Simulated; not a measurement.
# CH2N (doublet): PBE, BLYP, r2SCAN, B97M-V, PBE0, B3LYP, wB97M-V, B2PLYP over vertical spin and charge gaps, def2-QZVPP

Aim: run CH2N (doublet) with these functionals over vertical spin and charge gaps, and hold them against the top wave-function level at the same points.

Computed with an electronic-structure code, Gaussian basis. Level: def2-QZVPP, all electrons in the functionals, frozen cores in the correlation of double hybrids and RPA.

To be run: PBE, BLYP, r2SCAN, B97M-V, PBE0, B3LYP, wB97M-V, B2PLYP, at charge 0, doublet; charge 0, quartet; charge 1, singlet; charge 1, triplet.

2 further runs of the same task are left out: 2 set aside as unsound or not needed.

**1. The system**

The geometry is a PBE0/def2-TZVP stationary point (not a proven minimum).

4 atoms, charge 0, spin multiplicity 2.

Atoms are counted from 1 here; the program's logs count them from 0.

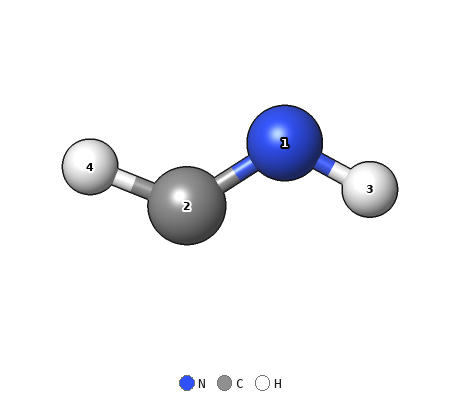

The structure; nitrogen blue, carbon grey, hydrogen white; atoms are numbered from 1 in the order of the file.

No dispersion term is added; B97M-V, wB97M-V hold VV10 nonlocal correlation. B3LYP takes the VWN-RPA correlation.

The geometry shown and the zero of energy belong to the point charge 0, doublet. The yardstick, UCCSD(T), and other wave-function levels (R restricted, U unrestricted, valence and pair active spaces) come from earlier runs.

**2. PBE, charge 0, doublet**

The input, in.yaml:

```yaml
crystal:
  periodic: [false, false, false]
  atoms:
    - {symbol: N, position_ang: [0.000000, -0.172031, 0.548148]}
    - {symbol: C, position_ang: [0.000000, 0.195022, -0.621447]}
    - {symbol: H, position_ang: [0.000000, 0.535251, 1.282826]}
    - {symbol: H, position_ang: [0.000000, -0.468538, -1.494872]}
basis:
  gaussian: {orbitals: "def2-QZVPP.json"}
magnetization: {spin_polarized: true, initial_magnetization: 1}
hamiltonian: {xc: {name: PBE}}
output: {orbitals: {seedname: orbitals}}
```

On the command line:

```console
> dft run in.yaml --threads 1 --pin off --events-out ev --progress --plain --max-ram 2393MiB
```

The program printed, cut to the lines that bear on the results:

```text
Functional definition: PBE
  name "PBE"
  cite "Perdew, Burke & Ernzerhof, Phys. Rev. Lett. 77, 3865 (1996) doi:10.1103/PhysRevLett.77.3865"
  parent pbe
[...]
470 factors; their error is unknown
[...]
mean field -2555.07959883 eV, -93.8974433619 hartree, gradient 7.2e-5 eV, S^2 0.752559; 0 other end points of the search recorded, 0 dependent functions left out
reference -2555.07963318 eV, -93.8974446242 hartree; 8, 7 occupied and 166, 167 virtual orbitals, 470 factors
Total energy: -2555.07963318 eV, -93.8974446242 hartree
```

Wall time 2.2 s (1 thread of Arm Neoverse V2, shared host).

From the report: ⟨S²⟩ of the determinant 0.753 (pure doublet: 0.75).

**3. PBE, charge 0, quartet**

in.yaml: that of step 2 with these lines changed.

```diff
@@ -9,3 +9,3 @@
   gaussian: {orbitals: "def2-QZVPP.json"}
-magnetization: {spin_polarized: true, initial_magnetization: 1}
+magnetization: {spin_polarized: true, initial_magnetization: 3}
 hamiltonian: {xc: {name: PBE}}
```

The command is unchanged.

The program printed, cut to the lines that bear on the results:

```text
Functional definition: PBE
  name "PBE"
  cite "Perdew, Burke & Ernzerhof, Phys. Rev. Lett. 77, 3865 (1996) doi:10.1103/PhysRevLett.77.3865"
  parent pbe
[...]
470 factors; their error is unknown
[...]
mean field -2549.28550619 eV, -93.6845143847 hartree, gradient 1.0e-5 eV, S^2 3.756642; 4 other end points of the search recorded, 0 dependent functions left out
reference -2549.28554191 eV, -93.6845156975 hartree; 9, 6 occupied and 165, 168 virtual orbitals, 470 factors
Total energy: -2549.28554191 eV, -93.6845156975 hartree
```

Run time: 5.5 s. Hardware: 1 thread of Arm Neoverse V2, shared host.

From the report: ⟨S²⟩ of the determinant 3.757 (pure quartet: 3.75).

From charge 0, doublet: +5.794 eV.

**4. PBE, charge 1, singlet**

in.yaml: that of step 3 with these lines changed.

```diff
@@ -9,3 +9,4 @@
   gaussian: {orbitals: "def2-QZVPP.json"}
-magnetization: {spin_polarized: true, initial_magnetization: 3}
+total_charge: 1
+magnetization: {spin_polarized: true, initial_magnetization: 0}
 hamiltonian: {xc: {name: PBE}}
```

Launched as before.

The program printed, cut to the lines that bear on the results:

```text
Functional definition: PBE
  name "PBE"
  cite "Perdew, Burke & Ernzerhof, Phys. Rev. Lett. 77, 3865 (1996) doi:10.1103/PhysRevLett.77.3865"
  parent pbe
[...]
470 factors; their error is unknown
[...]
mean field -2546.28407958 eV, -93.5742139913 hartree, gradient 2.4e-5 eV, S^2 0.000000; 0 other end points of the search recorded, 0 dependent functions left out
reference -2546.28410608 eV, -93.5742149652 hartree; 7, 7 occupied and 167, 167 virtual orbitals, 470 factors
Total energy: -2546.28410608 eV, -93.5742149652 hartree
```

Run time: 2.4 s. Hardware: 1 thread of Arm Neoverse V2, shared host.

From the report: ⟨S²⟩ of the determinant 0.000 (pure singlet: 0.00).

From charge 0, doublet: +8.796 eV.

**5. PBE, charge 1, triplet**

in.yaml: that of step 4 with these lines changed.

```diff
@@ -10,3 +10,3 @@
 total_charge: 1
-magnetization: {spin_polarized: true, initial_magnetization: 0}
+magnetization: {spin_polarized: true, initial_magnetization: 2}
 hamiltonian: {xc: {name: PBE}}
```

The command is unchanged.

The program printed, cut to the lines that bear on the results:

```text
Functional definition: PBE
  name "PBE"
  cite "Perdew, Burke & Ernzerhof, Phys. Rev. Lett. 77, 3865 (1996) doi:10.1103/PhysRevLett.77.3865"
  parent pbe
[...]
470 factors; their error is unknown
[...]
mean field -2542.15751862 eV, -93.4225656730 hartree, gradient 1.1e-5 eV, S^2 2.003253; 7 other end points of the search recorded, 0 dependent functions left out
reference -2542.15754915 eV, -93.4225667951 hartree; 8, 6 occupied and 166, 168 virtual orbitals, 470 factors
Total energy: -2542.15754915 eV, -93.4225667951 hartree
```

Wall time 12 s (1 thread of Arm Neoverse V2, shared host); peak memory 0.27 GiB.

From the report: ⟨S²⟩ of the determinant 2.003 (pure triplet: 2.00).

From charge 0, doublet: +12.922 eV.

**6. BLYP, charge 0, doublet**

in.yaml: that of step 5 with these lines changed.

```diff
@@ -9,5 +9,3 @@
   gaussian: {orbitals: "def2-QZVPP.json"}
-total_charge: 1
-magnetization: {spin_polarized: true, initial_magnetization: 2}
-hamiltonian: {xc: {name: PBE}}
-output: {orbitals: {seedname: orbitals}}
+magnetization: {spin_polarized: true, initial_magnetization: 1}
+hamiltonian: {xc: {name: BLYP}}
```

Launched as before.

The program printed, cut to the lines that bear on the results:

```text
Functional definition: BLYP
  name "BLYP"
  cite "Becke, Phys. Rev. A 38, 3098 (1988) doi:10.1103/PhysRevA.38.3098"
  cite "Lee, Yang & Parr, Phys. Rev. B 37, 785 (1988) doi:10.1103/PhysRevB.37.785"
[...]
470 factors; their error is unknown
[...]
mean field -2557.60586941 eV, -93.9902820934 hartree, gradient 6.9e-5 eV, S^2 0.752347; 0 other end points of the search recorded, 0 dependent functions left out
reference -2557.60613243 eV, -93.9902917592 hartree; 8, 7 occupied and 166, 167 virtual orbitals, 470 factors
Total energy: -2557.60613243 eV, -93.9902917592 hartree
```

Run time: 2.3 s. Hardware: 1 thread of Arm Neoverse V2, shared host.

From the report: ⟨S²⟩ of the determinant 0.752 (pure doublet: 0.75).

**7. BLYP, charge 0, quartet**

in.yaml: that of step 6 with these lines changed.

```diff
@@ -9,3 +9,3 @@
   gaussian: {orbitals: "def2-QZVPP.json"}
-magnetization: {spin_polarized: true, initial_magnetization: 1}
+magnetization: {spin_polarized: true, initial_magnetization: 3}
 hamiltonian: {xc: {name: BLYP}}
```

Same command.

The program printed, cut to the lines that bear on the results:

```text
Functional definition: BLYP
  name "BLYP"
  cite "Becke, Phys. Rev. A 38, 3098 (1988) doi:10.1103/PhysRevA.38.3098"
  cite "Lee, Yang & Parr, Phys. Rev. B 37, 785 (1988) doi:10.1103/PhysRevB.37.785"
[...]
470 factors; their error is unknown
[...]
mean field -2551.71003248 eV, -93.7736140826 hartree, gradient 1.5e-5 eV, S^2 3.755979; 4 other end points of the search recorded, 0 dependent functions left out
reference -2551.71029442 eV, -93.7736237086 hartree; 9, 6 occupied and 165, 168 virtual orbitals, 470 factors
Total energy: -2551.71029442 eV, -93.7736237086 hartree
```

Run time: 5.5 s. Hardware: 1 thread of Arm Neoverse V2, shared host.

From the report: ⟨S²⟩ of the determinant 3.756 (pure quartet: 3.75).

From charge 0, doublet: +5.896 eV.

**8. BLYP, charge 1, singlet**

in.yaml: that of step 7 with these lines changed.

```diff
@@ -9,3 +9,4 @@
   gaussian: {orbitals: "def2-QZVPP.json"}
-magnetization: {spin_polarized: true, initial_magnetization: 3}
+total_charge: 1
+magnetization: {spin_polarized: true, initial_magnetization: 0}
 hamiltonian: {xc: {name: BLYP}}
```

Launched as before.

The program printed, cut to the lines that bear on the results:

```text
Functional definition: BLYP
  name "BLYP"
  cite "Becke, Phys. Rev. A 38, 3098 (1988) doi:10.1103/PhysRevA.38.3098"
  cite "Lee, Yang & Parr, Phys. Rev. B 37, 785 (1988) doi:10.1103/PhysRevB.37.785"
[...]
470 factors; their error is unknown
[...]
mean field -2548.89132139 eV, -93.6700283603 hartree, gradient 5.8e-6 eV, S^2 0.000000; 0 other end points of the search recorded, 0 dependent functions left out
reference -2548.89154013 eV, -93.6700363990 hartree; 7, 7 occupied and 167, 167 virtual orbitals, 470 factors
Total energy: -2548.89154013 eV, -93.6700363990 hartree
```

Run time: 2.6 s. Hardware: 1 thread of Arm Neoverse V2, shared host.

From the report: ⟨S²⟩ of the determinant 0.000 (pure singlet: 0.00).

From charge 0, doublet: +8.715 eV.

**9. BLYP, charge 1, triplet**

in.yaml: that of step 8 with these lines changed.

```diff
@@ -10,3 +10,3 @@
 total_charge: 1
-magnetization: {spin_polarized: true, initial_magnetization: 0}
+magnetization: {spin_polarized: true, initial_magnetization: 2}
 hamiltonian: {xc: {name: BLYP}}
```

Launched as before.

The program printed, cut to the lines that bear on the results:

```text
Functional definition: BLYP
  name "BLYP"
  cite "Becke, Phys. Rev. A 38, 3098 (1988) doi:10.1103/PhysRevA.38.3098"
  cite "Lee, Yang & Parr, Phys. Rev. B 37, 785 (1988) doi:10.1103/PhysRevB.37.785"
[...]
470 factors; their error is unknown
[...]
mean field -2544.74537071 eV, -93.5176674834 hartree, gradient 1.6e-5 eV, S^2 2.002784; 7 other end points of the search recorded, 0 dependent functions left out
reference -2544.74559990 eV, -93.5176759059 hartree; 8, 6 occupied and 166, 168 virtual orbitals, 470 factors
Total energy: -2544.74559990 eV, -93.5176759059 hartree
```

Run time: 12 s. Hardware: 1 thread of Arm Neoverse V2, shared host; peak memory 0.26 GiB.

From the report: ⟨S²⟩ of the determinant 2.003 (pure triplet: 2.00).

From charge 0, doublet: +12.861 eV.

**10. r2SCAN, charge 0, doublet**

in.yaml: that of step 9 with these lines changed.

```diff
@@ -9,4 +9,3 @@
   gaussian: {orbitals: "def2-QZVPP.json"}
-total_charge: 1
-magnetization: {spin_polarized: true, initial_magnetization: 2}
-hamiltonian: {xc: {name: BLYP}}
+magnetization: {spin_polarized: true, initial_magnetization: 1}
+hamiltonian: {xc: {name: r2SCAN}}
```

Same command.

The program printed, cut to the lines that bear on the results:

```text
Functional definition: r2SCAN
  name "r2SCAN"
  cite "Furness, Kaplan, Ning, Perdew & Sun, J. Phys. Chem. Lett. 11, 8208 (2020) doi:10.1021/acs.jpclett.0c02405"
  cite "Furness, Kaplan, Ning, Perdew & Sun, J. Phys. Chem. Lett. 11, 9248 (2020) doi:10.1021/acs.jpclett.0c03077"
  parent r2scan
[...]
470 factors; their error is unknown
[...]
mean field -2556.70432259 eV, -93.9571508587 hartree, gradient 2.3e-5 eV, S^2 0.754825; 0 other end points of the search recorded, 0 dependent functions left out
reference -2556.70433469 eV, -93.9571513035 hartree; 8, 7 occupied and 166, 167 virtual orbitals, 470 factors
Total energy: -2556.70433469 eV, -93.9571513035 hartree
```

It took 4.6 s on 1 thread of Arm Neoverse V2, shared host.

From the report: ⟨S²⟩ of the determinant 0.755 (pure doublet: 0.75).

**11. r2SCAN, charge 0, quartet**

in.yaml: that of step 10 with these lines changed.

```diff
@@ -9,3 +9,3 @@
   gaussian: {orbitals: "def2-QZVPP.json"}
-magnetization: {spin_polarized: true, initial_magnetization: 1}
+magnetization: {spin_polarized: true, initial_magnetization: 3}
 hamiltonian: {xc: {name: r2SCAN}}
```

Same command.

The program printed, cut to the lines that bear on the results:

```text
Functional definition: r2SCAN
  name "r2SCAN"
  cite "Furness, Kaplan, Ning, Perdew & Sun, J. Phys. Chem. Lett. 11, 8208 (2020) doi:10.1021/acs.jpclett.0c02405"
  cite "Furness, Kaplan, Ning, Perdew & Sun, J. Phys. Chem. Lett. 11, 9248 (2020) doi:10.1021/acs.jpclett.0c03077"
  parent r2scan
[...]
470 factors; their error is unknown
[...]
mean field -2551.28869283 eV, -93.7581301359 hartree, gradient 1.9e-5 eV, S^2 3.762938; 1 other end points of the search recorded, 0 dependent functions left out
reference -2551.28870558 eV, -93.7581306046 hartree; 9, 6 occupied and 165, 168 virtual orbitals, 470 factors
Total energy: -2551.28870558 eV, -93.7581306046 hartree
```

Wall time 5.5 s (1 thread of Arm Neoverse V2, shared host).

From the report: ⟨S²⟩ of the determinant 3.763 (pure quartet: 3.75).

From charge 0, doublet: +5.416 eV.

**12. r2SCAN, charge 1, singlet**

in.yaml: that of step 11 with these lines changed.

```diff
@@ -9,3 +9,4 @@
   gaussian: {orbitals: "def2-QZVPP.json"}
-magnetization: {spin_polarized: true, initial_magnetization: 3}
+total_charge: 1
+magnetization: {spin_polarized: true, initial_magnetization: 0}
 hamiltonian: {xc: {name: r2SCAN}}
```

Same command.

The program printed, cut to the lines that bear on the results:

```text
Functional definition: r2SCAN
  name "r2SCAN"
  cite "Furness, Kaplan, Ning, Perdew & Sun, J. Phys. Chem. Lett. 11, 8208 (2020) doi:10.1021/acs.jpclett.0c02405"
  cite "Furness, Kaplan, Ning, Perdew & Sun, J. Phys. Chem. Lett. 11, 9248 (2020) doi:10.1021/acs.jpclett.0c03077"
  parent r2scan
[...]
470 factors; their error is unknown
[...]
mean field -2547.72763598 eV, -93.6272637105 hartree, gradient 2.0e-5 eV, S^2 0.000000; 1 other end points of the search recorded, 0 dependent functions left out
reference -2547.72764446 eV, -93.6272640219 hartree; 7, 7 occupied and 167, 167 virtual orbitals, 470 factors
Total energy: -2547.72764446 eV, -93.6272640219 hartree
```

Run time: 5 s. Hardware: 1 thread of Arm Neoverse V2, shared host.

From the report: ⟨S²⟩ of the determinant 0.000 (pure singlet: 0.00).

From charge 0, doublet: +8.977 eV.

**13. r2SCAN, charge 1, triplet**

in.yaml: that of step 12 with these lines changed.

```diff
@@ -10,3 +10,3 @@
 total_charge: 1
-magnetization: {spin_polarized: true, initial_magnetization: 0}
+magnetization: {spin_polarized: true, initial_magnetization: 2}
 hamiltonian: {xc: {name: r2SCAN}}
```

The command is unchanged.

The program printed, cut to the lines that bear on the results:

```text
Functional definition: r2SCAN
  name "r2SCAN"
  cite "Furness, Kaplan, Ning, Perdew & Sun, J. Phys. Chem. Lett. 11, 8208 (2020) doi:10.1021/acs.jpclett.0c02405"
  cite "Furness, Kaplan, Ning, Perdew & Sun, J. Phys. Chem. Lett. 11, 9248 (2020) doi:10.1021/acs.jpclett.0c03077"
  parent r2scan
[...]
470 factors; their error is unknown
[...]
mean field -2544.04377572 eV, -93.4918843430 hartree, gradient 1.5e-5 eV, S^2 2.005745; 6 other end points of the search recorded, 0 dependent functions left out
reference -2544.04378541 eV, -93.4918846988 hartree; 8, 6 occupied and 166, 168 virtual orbitals, 470 factors
Total energy: -2544.04378541 eV, -93.4918846988 hartree
```

Run time: 24 s. Hardware: 1 thread of Arm Neoverse V2, shared host; peak memory 0.3 GiB.

From the report: ⟨S²⟩ of the determinant 2.006 (pure triplet: 2.00).

From charge 0, doublet: +12.661 eV.

[end of part 1 of 3]
